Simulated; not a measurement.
## NaNdS2: spectral function in the small cell's zone

Wanted: the spectral function A(k,E) of NaNdS2 along the parent's path. Spin–orbit coupling is left out of the bands unless a step names it.

Main program and level: unnamed code; DFT, LDA+U, plane-wave PAW, default files, scalar-relativistic.

In doubt: a part-filled 4f shell, where there is one, can sit in one of many states, so energies may not be the lowest and differences between runs may mislead; derivatives with an open 4f shell can jump between states, which bears on forces and vibrations.

## (1) Set-up

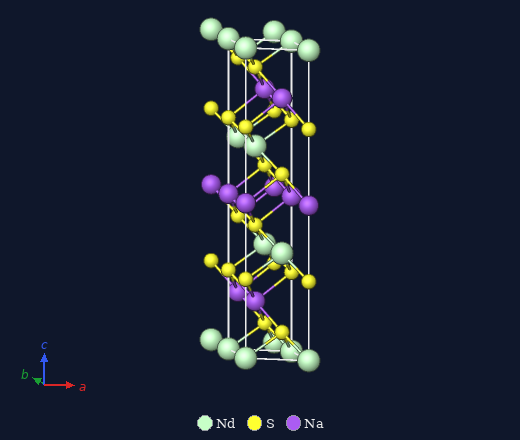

Start, viewed slightly off an axis; neodymium light green, sulfur yellow, sodium purple. 1×2×1 cells are drawn. This picture shows the conventional cell, with its axes. Bonds to atoms that aren't drawn are left out. Some periodic images of atoms are drawn too.

## (2) Unfolding onto the small cell

The supercell folds the bands of 2 small cells together. Projecting each state on the small cell's wave vectors undoes that and gives the initial-state part of what angle-resolved photoemission maps, without matrix elements.

input.yaml reads:

```yaml
crystal:
  lattice:
    - [2.0609945382, 1.1899157514, 6.61564227]
    - [-2.0609945382, 1.1899157514, 6.61564227]
    - [0.0, -2.3798315028, 6.61564227]
  atoms:
    - { symbol: Nd, position: [0.0, 0.0, 0.0], spin: 3.0 }
    - { symbol: S, position: [0.25462905, 0.25462905, 0.25462905] }
    - { symbol: S, position: [0.74537095, 0.74537095, 0.74537095] }
    - { symbol: Na, position: [0.5, 0.5, 0.5] }
magnetization:
  spin_polarized: true
kpoints:
  mp_grid: { grid: [8, 8, 8] }
  band_path:
    path:
      - [[0.0, 0.0, 0.0], [0.5, 0.5, 0.5], [0.811766, 0.188234, 0.5]]
      - [[0.5, -0.188234, 0.188234], [0.5, 0.0, 0.0], [0.0, 0.0, 0.0], [0.344117, -0.344117, 0.0]]
      - [[0.655883, 0.0, 0.344117], [0.5, 0.0, 0.5], [0.0, 0.0, 0.0]]
    npoints: 7
scf:
  occupations: { method: fermi_dirac, width: 0.02 }
  n_extra_bands: 10
hamiltonian:
  xc: lda
  pseudopotentials: { kind: paw }
  hubbard: [{ species: Nd, l: f, u_eff: 6 }]
output:
  forces: true
  stress: true
  dos:
    projected: true
    de: 0.05
    e_range: [-30, 12]
    nscf_kmesh: { grid: [10, 10, 10] }
  fatbands: true
  eigenstates:
    kpoints:
      - [0.0, 0.0, 0.0]
      - [-0.04069658, -0.04118025, -0.08284417]
      - [-0.08139317, -0.0823605, -0.16568833]
      - [-0.12208975, -0.12354075, -0.2485325]
      - [-0.16278633, -0.164721, -0.33137667]
      - [-0.20348292, -0.20590125, -0.41422083]
      # [... 46 more points ...]
      - [0.43117633, 0.341083, -0.07459467]
      - [0.47140867, 0.42346, -0.03436233]
    e_range: [-7.0, 6.0]
    unfold: { supercell_matrix: [[1, 1, -2], [1, 0, -2], [0, 1, -2]] }
```

Command:

```bash
$ dft run input.yaml --threads 4 --pin off --max-ram 10240MiB --backend cpu --events-out ev --progress --plain --runs-dir out
```

Numbers of over 12 decimals in the logs are rounded to 6 here.

What it wrote:

```text
basis.fft_grid_basis auto: the FFT boxes are laid along the combinations [[1, 0, -1], [0, 1, -1], [0, 0, 1]] of the cell's own vectors, 4.122, 4.122 and 7.031 Å long. The dense box has 30×30×48 points. Along the cell's own vectors, as sized, it would have 48×48×48, 2.56 times as many. Of the 12 symmetry operations that the crystal satisfies within crystal.symmetry.tolerance (time reversal apart; of a slab, those that [...]
Nd: projections on atomic orbitals take those of the free atom [Kr 4d10] 4f4 5s2 5p6 5d0 6s2, of charge +0.00 (hamiltonian.pseudopotentials.projection_atoms); the dataset's partial waves leave at most 1.1e-3 of an orbital's norm unspanned inside its sphere
S: projections on atomic orbitals take those of the free atom [Ne] 3s2 3p4, of charge +0.00 (hamiltonian.pseudopotentials.projection_atoms); the dataset's partial waves leave at most 1.6e-7 of an orbital's norm unspanned inside its sphere
Na: projections on atomic orbitals take those of the free atom [He] 2s2 2p6 3s1, of charge +0.00 (hamiltonian.pseudopotentials.projection_atoms); the dataset's partial waves leave at most 1.8e-8 of an orbital's norm unspanned inside its sphere
scf.n_extra_bands = 10 over 18 filled bands (N_el = 35.0): the run solves 28 bands
Engine: dft, x86_64-unknown-linux-gnu
Pseudopotentials: kind: paw
Pseudopotential: Nd, paw, valence charge 14, recommended cutoff 420 eV (normal), Nd.paw
Pseudopotential: S, paw, valence charge 6, recommended cutoff 420 eV (normal), S.paw
Pseudopotential: Na, paw, valence charge 9, recommended cutoff 420 eV (normal), Na.paw
Functional definition: SPW92
  exchange = slater_x
  correlation = pw_c
Crystal: 4 atoms, lattice volume = 97.346 Å³
Basis set: ecut = 420 eV, 1889 PW (Γ), FFT grids on a1−a3, a2−a3, a3
Bands: 31, of which v1, the nominal top of the filled ones, is band 18 counted from 1 (17 counted from 0)
Symmetry: 12 space group operations
Space group: R-3m (ITA 166), of the structure as read, at distance tolerance 4.6e-5 Å
Magnetic group: BNS 166.97 (UNI 1327), of the structure as read, at distance tolerance 4.6e-5 Å
k-points: 65 of 512
Non-local potential: Nd, projectors of the file, l = 0: 3, l = 1: 2, l = 2: 2, l = 3: 3
Non-local potential: S, projectors of the file, l = 0: 2, l = 1: 2, l = 2: 2
Non-local potential: Na, projectors of the file, l = 0: 3, l = 1: 2, l = 2: 1
PAW form: soft (Blöchl's): semilocal exchange-correlation on the pseudo side does not see the compensation charge
PAW frozen core: Nd, regenerated for the run's functional, and the local potential with it (the file was generated under x = pbe(κ = 0.804, μ = 0.219515), c = pbe(β = 0.066725))
PAW frozen core: S, regenerated for the run's functional, and the local potential with it (the file was generated under x = pbe(κ = 0.804, μ = 0.219515), c = pbe(β = 0.066725))
PAW frozen core: Na, regenerated for the run's functional, and the local potential with it (the file was generated under x = pbe(κ = 0.804, μ = 0.219515), c = pbe(β = 0.066725))
PAW one-centre angular grid: Nd, 590 points (default); XC on 64 Gauss nodes
PAW one-centre angular grid: S, 110 points (default); XC on 64 Gauss nodes
PAW one-centre angular grid: Na, 110 points (default); XC on 64 Gauss nodes
Initial density: superposition of atomic densities (chi_scale 0.1, normalization cell, long waves kept (reshape's long-wave potential 0.01 eV rms))
Initial wavefunctions: pseudopotential atomic-orbital guess
Functional: x = slater, c = lda
SCF iter   1: F=—  HF=-10355.654340 eV  |F-HF|=—  |Δ(HF+E_count)|=         —  Δρ=3.41e-2 (↑3.06e-2 ↓3.41e-2)  dr2=1.91e0  dr2_m=7.13e-1  M=3.000 μB ∫|m|=3.060 μB  β_m=0.30  ethr=3.10e-3  ⟨swp⟩=6.0  Hψ=17210  notcnv=0  defer=10
preconditioner: auto → Resta (q_TF=auto, 2.301 Å⁻¹)  ε∞=4.5  [insulator: Δε(μ)=1.469 eV  Ē_g=8.807 eV  σ=0.020 eV  W_gap=1.00  n_scr=22 (ndim 8)  ℏωp=16.4 eV  f_vac=0.000  D(μ)=0.00/eV (n_scr^D=0)  ε∞_Penn≈4.5]
spin=Collinear: Resta preconditioning applied to the charge; magnetization (m = ρ↑ − ρ↓) channel mixes plain (no charge-response kernel on spin).
SCF iter   2: F=—  HF=-10355.469101 eV  |F-HF|=—  |Δ(HF+E_count)|=   1.85e-1  Δρ=2.37e-2 (↑2.06e-2 ↓2.37e-2)  dr2=6.11e-1  dr2_m=3.53e-1  M=3.000 μB ∫|m|=3.066 μB  β_m=0.55  ethr=3.10e-3  ⟨swp⟩=2.4  Hψ=6362  notcnv=0  defer=2
SCF iter   3: F=—  HF=-10355.467431 eV  |F-HF|=—  |Δ(HF+E_count)|=   1.67e-3  Δρ=5.03e-3 (↑4.39e-3 ↓5.03e-3)  dr2=3.15e-2  dr2_m=1.37e-2  M=3.000 μB ∫|m|=3.088 μB  β_m=0.63  ethr=1.75e-3  ⟨swp⟩=3.4  Hψ=7970  notcnv=0
SCF iter   4: F=—  HF=-10355.487641 eV  |F-HF|=—  |Δ(HF+E_count)|=   2.02e-2  Δρ=1.02e-3 (↑1.02e-3 ↓8.95e-4)  dr2=3.25e-3  dr2_m=2.47e-4  M=3.000 μB ∫|m|=3.120 μB  β_m=0.80  ethr=9.01e-5  ⟨swp⟩=3.3  Hψ=6615  notcnv=0  defer=1
SCF iter   5: F=—  HF=-10355.490874 eV  |F-HF|=—  |Δ(HF+E_count)|=   3.23e-3  Δρ=3.61e-4 (↑3.61e-4 ↓3.16e-4)  dr2=3.65e-4  dr2_m=2.41e-5  M=3.000 μB ∫|m|=3.138 μB  β_m=0.89  ethr=9.28e-6  ⟨swp⟩=2.9  Hψ=7793  notcnv=0
SCF iter   6: F=—  HF=-10355.491198 eV  |F-HF|=—  |Δ(HF+E_count)|=   3.24e-4  Δρ=1.17e-4 (↑9.33e-5 ↓1.17e-4)  dr2=1.81e-5  dr2_m=3.40e-6  M=3.000 μB ∫|m|=3.141 μB  β_m=0.86  ethr=1.04e-6  ⟨swp⟩=2.0  Hψ=7170  notcnv=0
Bands: 28, of which v1, the nominal top of the filled ones, is band 18 counted from 1 (17 counted from 0)
Symmetry: 6 space group operations
k-points: 90 of 512
Initial density: handed on by an earlier stage of this run
SCF iter   1: F=—  HF=-10355.525617 eV  |F-HF|=—  |Δ(HF+E_count)|=         —  Δρ=1.93e-2 (↑1.93e-2 ↓1.96e-4)  dr2=4.36e-2  dr2_m=8.29e-2  M=3.000 μB ∫|m|=3.163 μB  ethr=2.86e-6  ⟨swp⟩=8.8  Hψ=30801  notcnv=0  defer=196
iteration 1: the SCF starts in the orbital order of the open f shells that the search before it chose, by its bands or by converging an SCF in each of two, with that order's moments; no other order was found more than 0.2 meV higher (one found slightly lower counts as degenerate)
preconditioner: auto → Resta (q_TF=auto, 2.301 Å⁻¹)  ε∞=3.9  [insulator: Δε(μ)=1.638 eV  Ē_g=11.073 eV  σ=0.020 eV  W_gap=1.00  n_scr=22 (ndim 8)  ℏωp=18.8 eV  f_vac=0.000  D(μ)=0.00/eV (n_scr^D=0)  ε∞_Penn≈3.9]
spin=Collinear: Resta preconditioning applied to the charge; magnetization (m = ρ↑ − ρ↓) channel mixes plain (no charge-response kernel on spin).
SCF iter   2: F=—  HF=-10355.529829 eV  |F-HF|=—  |Δ(HF+E_count)|=   4.21e-3  Δρ=1.01e-3 (↑1.01e-3 ↓7.95e-4)  dr2=1.03e-2  dr2_m=4.43e-5  M=3.000 μB ∫|m|=3.153 μB  β_m=0.30  ethr=2.86e-6  ⟨swp⟩=4.2  Hψ=14145  notcnv=0
SCF iter   3: F=—  HF=-10355.527724 eV  |F-HF|=—  |Δ(HF+E_count)|=   2.11e-3  Δρ=4.44e-4 (↑4.44e-4 ↓3.90e-4)  dr2=2.37e-3  dr2_m=1.39e-5  M=3.000 μB ∫|m|=3.155 μB  β_m=0.42  ethr=2.86e-6  ⟨swp⟩=2.3  Hψ=9764  notcnv=0
SCF iter   4: F=—  HF=-10355.527168 eV  |F-HF|=—  |Δ(HF+E_count)|=   5.56e-4  Δρ=1.16e-4 (↑9.45e-5 ↓1.16e-4)  dr2=4.28e-5  dr2_m=4.12e-6  M=3.000 μB ∫|m|=3.156 μB  β_m=0.63  ethr=2.86e-6  ⟨swp⟩=2.3  Hψ=9111  notcnv=0
SCF iter   5: F=—  HF=-10355.527152 eV  |F-HF|=—  |Δ(HF+E_count)|=         —  Δρ=3.16e-5 (↑3.16e-5 ↓1.71e-5)  dr2=1.31e-6  dr2_m=2.47e-7  M=3.000 μB ∫|m|=3.156 μB  β_m=0.63  ethr=1.22e-7  ⟨swp⟩=2.0  Hψ=7686  notcnv=0
Mixer restart at iter 5: flushing history
SCF iter   6: F=—  HF=-10355.527153 eV  |F-HF|=—  |Δ(HF+E_count)|=   9.47e-7  Δρ=2.44e-5 (↑2.44e-5 ↓9.02e-6)  dr2=4.99e-7  dr2_m=1.29e-7  M=3.000 μB ∫|m|=3.156 μB  β_m=0.51  ethr=3.73e-9  ⟨swp⟩=2.0  Hψ=6222  notcnv=0
SCF iter   7: F=-10355.527154 eV  HF=-10355.527154 eV  |F-HF|=2.72e-8  |Δ(HF+E_count)|=   9.92e-7  Δρ=6.53e-6 (↑6.53e-6 ↓3.63e-6)  dr2=7.16e-8  dr2_m=4.58e-9  M=3.000 μB ∫|m|=3.156 μB  ethr=2.86e-10  ⟨swp⟩=3.9  Hψ=19606  notcnv=0
SCF 1 converged in 7 iterations: F = -10355.527154 eV  dr2 = 7.16e-8
  greatest PAW one-centre occupation: 0.999 electrons in one spin orbital (limit 2), on the Na atom at site 3 (counted from 0), in its partial waves of l = 0
NSCF: frozen V_eff on 52 k-points
NSCF: frozen V_eff on 172 k-points
[...]
SCF converged after 13 iterations (6 of them in the search for the orbital order of the open f shells)
Magnetization: 3.0000 μB (19.0000 up, 16.0000 down)
Absolute magnetization: 3.1563 μB (∫|ρ↑−ρ↓|, with the PAW one-centre terms)
Spin contamination: 0.0076 ħ² per cell (⟨S²⟩ above its minimum at these occupations)
Per-site moments (μB) at R_I (Å): [(2.980267, 1.174254), (-0.031405, 1.174254), (-0.031405, 1.174254), (-0.00208528, 1.217494)]
Free energy (F): -10355.527154 eV
Harris-Foulkes:  -10355.527154 eV  (|F-HF|=2.72e-8)
Internal energy: -10355.527154 eV  (E = F + TS)
E sigma→0 (E₀):  -10355.527154 eV
Fermi energy:    6.739533 eV
--- Per-component energies (eV) ---
  E_band       = -279.750616
  E_kinetic    = 699.682434
  E_local      = -2396.032459  (includes V_loc(G=0)·N_el)
  E_nonlocal   = 217.820305
  E_hartree    = 877.630053
  E_xc         = -457.182267
  E_vxc        = -471.922567  (∫ρ·V_xc dr)
  E_hubbard    = 0.473122  (on-site DFT+U / exact-exchange correction)
  E_vhub       = -8.426032  (the Hubbard potential's part of the band-sum identity)
  E_paw        = -6994.856118  (= ΣΔE_a)
  E_vpaw       = -76.124705  (= ΣTr[D̂ρ^β])
  E_aug_tail   = -0.000021  (compensation charges beyond the density's cutoff)
  E_ewald      = -2304.220898
  E_core_change = 1.158695  (= ΣΔE_core)
  E_smearing   = -0.000000  (= −TS)
  E_closure    = -0.000000  (closes the sum)
  Σ components = -10355.527154   (vs F -10355.527154, Δ=0.00e0)
--- Forces (eV/Å), atoms counted from 1 ---
  atom   1  Nd     0.00000000     0.00000000    -0.00000000
  atom   2  S     -0.00000000    -0.00000000     0.35870333
  atom   3  S      0.00000000     0.00000000    -0.35870333
  atom   4  Na     0.00000000     0.00000000     0.00000000
  max |Σ_I F_I| component: 5.55e-17 eV/Å
--- Stress (GPa, compression-positive) ---
       -3.932811       0.000003      -0.000000
       -0.000003      -3.932811       0.000000
       -0.000000      -0.000000      -3.539430
  P = ⅓ Tr σ = -3.8017 GPa (-38.017 kbar)
--- Band table (eV; the first three rows and the last of 180) ---
  k-point 0 ↑: bands = [... 14 lower, 4.1013, 4.1013, 5.6353, 5.7256, 5.7256, 8.2878, 8.3337, 8.3337, ... 6 higher]
  k-point 1 ↑: bands = [... 14 lower, 4.0026, 4.1757, 5.1672, 5.5766, 5.6563, 8.2145, 8.2605, 8.2749, ... 6 higher]
  k-point 2 ↑: bands = [... 14 lower, 4.0072, 4.1851, 4.2751, 5.3620, 5.4631, 8.1300, 8.1753, 8.2335, ... 6 higher]
  k-point 89 ↓: bands = [... 14 lower, 5.5688, 5.5688, 9.3295, 9.3295, 9.4058, 9.7783, 9.8959, 9.9041, ... 6 higher]
Occupation matrices written to <dir>
```

Run time: 19 s. Hardware: 4 threads of Intel Xeon Platinum 8559C (Emerald Rapids), shared host; peak memory 0.97 GiB.

Reading the cycles: dr2 is the Hartree energy of the density residual (eV), the measure of convergence; HF is the Harris–Foulkes estimate of the energy, which meets the free energy F at convergence.

This step gave:

```
free energy                                    : -10355.5272 eV
Fermi energy                                   : 6.740 eV
magnetization                                  : 3 μB
absolute magnetization                         : 3.156 μB
site moments                                   : 2.980, -0.03141, -0.03141, -0.002085 μB
symmetry operations                            : 6
pressure                                       : -3.802 GPa
gap on the k-mesh                              : 2.010 eV
zero of energy                                 : valence-band maximum
share of occupied states in no projected shell : 0.0032 of the occupied states in the window
gap on the path                                : 2.010 eV
least direct gap on the path                   : 2.422 eV
valence top on path                            : 0 eV
```

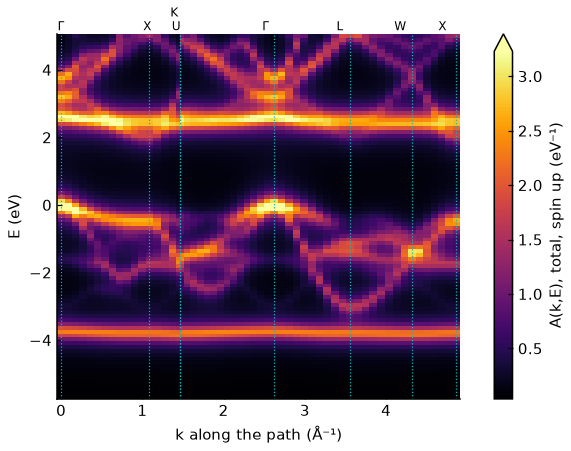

A(k,E), total, spin up over k along the path and E. Zero: valence-band maximum.

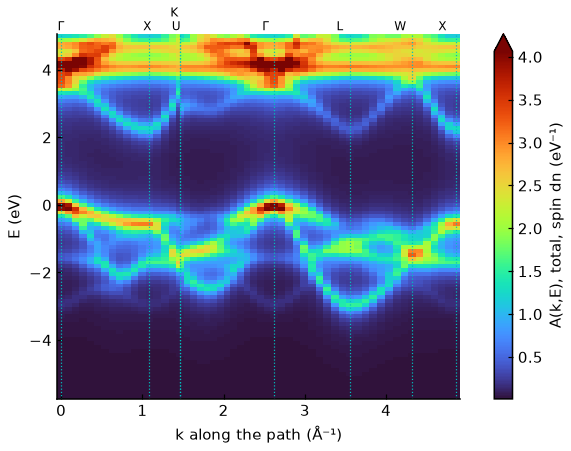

A(k,E), total, spin dn over k along the path and E. Zero: valence-band maximum.

Electronic bands along the path, in eV, zero at the valence-band maximum; # counts the bands kept:

```
     point  up #8  up #9  up #10  up #11  down #5  down #6  down #7  down #8
         Γ  -1.62  -0.09    0.00    0.00    -1.55    -0.05    -0.03    -0.03
         T  -1.56  -1.43   -0.12   -0.12    -1.48    -1.43    -0.16    -0.16
        H2  -1.73  -1.43   -0.93   -0.58    -1.73    -1.42    -0.93    -0.55
jump to H0  -1.73  -1.43   -0.93   -0.58    -1.73    -1.42    -0.93    -0.55
         L  -1.66  -1.54   -0.66   -0.31    -1.64    -1.49    -0.68    -0.40
         Γ  -1.62  -0.09    0.00    0.00    -1.55    -0.05    -0.03    -0.03
        S0  -1.84  -1.34   -1.01   -0.61    -1.79    -1.34    -1.02    -0.58
jump to S2  -1.84  -1.34   -1.01   -0.61    -1.79    -1.34    -1.02    -0.58
         F  -1.42  -1.12   -0.56   -0.41    -1.36    -1.07    -0.58    -0.55
         Γ  -1.62  -0.09    0.00    0.00    -1.55    -0.05    -0.03    -0.03
```

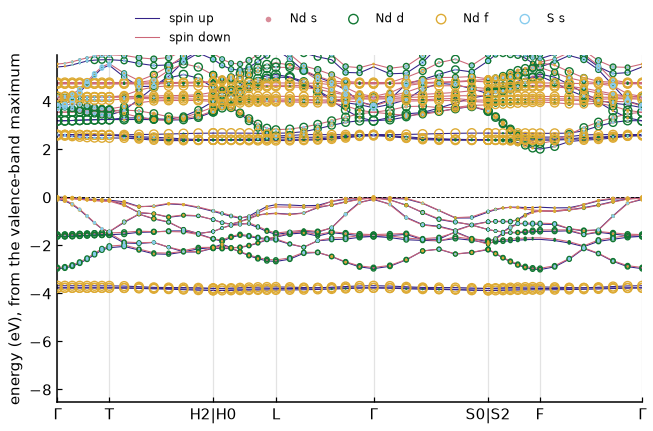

Electronic bands along the path; the two colours are the two spins; dots are coloured as in the legend, and their area grows with the weight.

Peaks of A(k,E) at the labelled points: for each region the eleven nearest the zero at most, each over 6 % of that point's highest, and the highest may be left out; weight and spread sum the levels within three half widths or 0.3 eV, so near peaks share levels. Peaks of the spectral function, the first 40 of 41 rows:

```
point  weight on  E (eV)  A (1/eV)  weight near the peak  rms spread of levels (eV)
    Γ      total   -3.75     2.361                 1.506                      0.041
    Γ      total   -1.59     0.858                 0.428                      0.037
    Γ      total   -0.03     8.752                 5.579                      0.031
    Γ      total    2.61     3.832                 3.433                      0.289
    Γ      total    3.23     3.754                 5.249                      0.245
    Γ      total    3.77     6.088                 7.891                      0.348
    Γ      total    4.13     5.568                 7.514                      0.368
    Γ      total    4.73     3.128                 3.629                      0.278
    X      total   -3.79     2.368                 1.523                      0.049
    X      total   -3.01     0.479                 0.129                      0.027
    X      total   -1.71     3.214                  2.14                      0.159
    X      total   -0.55     5.639                 3.961                      0.148
    X      total    2.39     3.617                 3.523                      0.212
    X      total    4.09     3.157                 2.948                      0.271
    X      total    4.67     3.002                 3.379                      0.355
    U      total   -3.83     2.378                 1.503                      0.041
    U      total   -1.71     4.985                 4.264                      0.161
    U      total   -0.49     2.467                 1.629                      0.193
    U      total    2.41     2.907                 2.012                      0.122
    U      total    3.29     2.824                 1.899                      0.248
    U      total    4.41     3.591                 4.924                      0.359
    K      total   -3.79     2.397                 1.512                      0.041
    K      total   -2.41     1.208                 1.675                      0.256
    K      total   -1.51     4.965                 4.037                      0.166
    K      total   -0.41     1.938                 1.517                       0.16
    K      total    2.51     3.421                 3.087                      0.176
    K      total    4.07     3.218                 2.984                      0.272
    K      total    4.73     3.622                 3.365                      0.314
    L      total   -3.79     2.447                 1.477                      0.048
    L      total   -2.99     3.157                 1.871                      0.027
    L      total   -1.35     4.023                 3.752                      0.171
    L      total   -1.15      3.97                 3.871                      0.215
    L      total    2.45     2.962                 2.477                      0.184
    L      total    4.09     3.267                 3.052                      0.273
    L      total    4.69     3.217                  3.62                      0.358
    W      total   -3.81     2.387                 1.508                       0.04
    W      total   -1.43     6.421                 5.804                      0.246
    W      total    2.41     2.846                 2.001                      0.118
    W      total    3.75     3.904                 3.711                      0.196
    W      total    4.03     3.972                 4.226                      0.238
```

Edge weights, by row:

```
state (among the solved points)  E (eV)      k1      k2      k3  weight
                    valence top       0       0       0       0   0.938
                    valence top       0       0       0     0.5   0.062
              conduction bottom   2.011  0.5029  0.5057  0.9971   0.748
              conduction bottom   2.011  0.5029  0.5057  0.4971   0.252
```

[end of part 1 of 2]

[Logs are printed without paths, hosts, clocks, repeated set-up lines and the standing remarks that a program may print on its own settings, such as how far it seeks lower states.]

[Hosts, paths, dates, database ids (printed as entryN), source tags and the programs' standing remarks are cut or masked in the printed files.]

[Maps of the electrostatic potential energy from the program leave out the sawtooth potential of an applied field or a dipole correction, so their vacuum need not be flat; work functions include it.]
